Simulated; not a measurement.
# Zn interstitial in ZnO: how the atoms around it move

A Zn interstitial in ZnO, a crystal with space group P6₃mc: neutral, in a supercell of 73 atoms. The atoms were relaxed with r²SCAN.

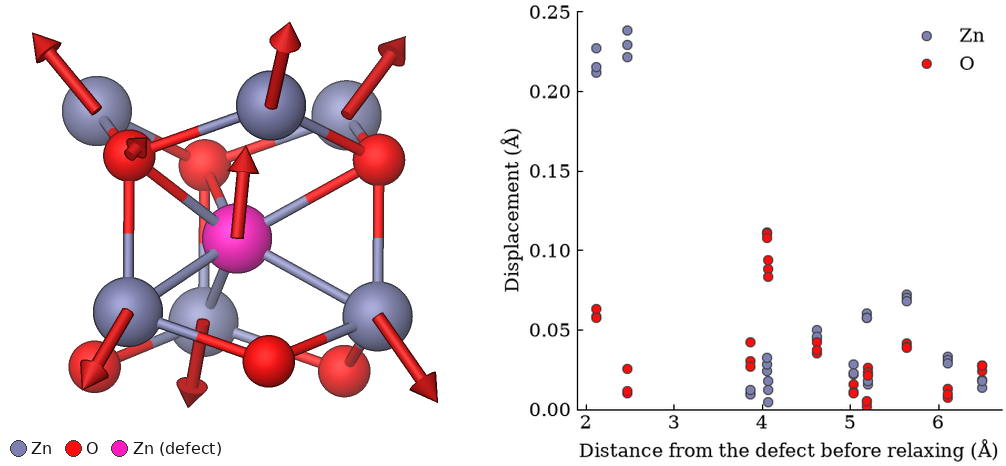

Left: the surroundings of the defect before relaxing, with arrows 6 times as long as the displacements. Right: how far each other atom moves.

The nearest neighbours of the Zn atom are three O and three Zn. Some of them move toward it and others away: O from 2.11 Å to 2.01 Å; Zn from 2.11 Å to 2.41–2.42 Å. Zn itself leaves the site's centre by 0.20 Å. The largest displacement of another atom is 0.24 Å; beyond 4.9 Å, half the shortest distance between a defect and its periodic image, no atom moves by more than 0.08 Å.

The run (relaxation of atoms, r2SCAN, Zn37O36, 73 atoms, k-mesh 1×1×1, cutoff 500 eV) took 4.4 min on 4 threads of Arm Neoverse V2, shared host.
